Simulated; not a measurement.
# Electron bands of CuI

Marshite (CuI), cubic, space group F4̄3m (No. 216); a = 6.063 Å. These bands were calculated with the LDA functional (a plane-wave cutoff of 420 eV and 8 × 8 × 8 k-points). Dots are the computed points. Zero is the top of the valence band.

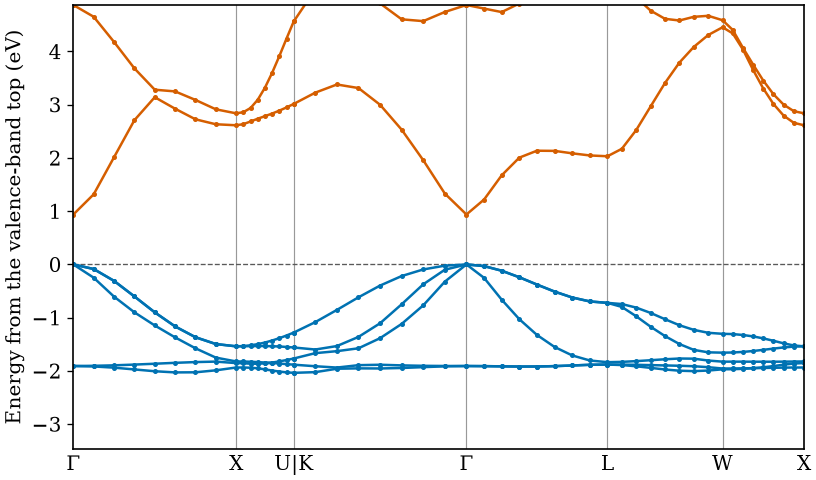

Both band edges lie at Γ on this path. The gap is 0.94 eV and direct on this path, to within 0.01 eV. The uppermost set of filled bands, five in number, spans 2.0 eV on these lines. Gaps from LDA tend to fall short of measured ones, often by a third or more. Spin–orbit coupling is left out; with I in the crystal it would split and shift some of these bands, gaps included.

Measured cost of the runs behind these results (LDA, CuI, 2 atoms, k-mesh 8×8×8, cutoff 420 eV), all on 4 threads of Arm Neoverse V2, shared host:

| run | dense mesh | wall time |
| --- | --- | --- |
| SCF | – | 1.2 s |
| SCF, dense-mesh levels and bands, from a saved state | 18×18×18 | 6.9 s |
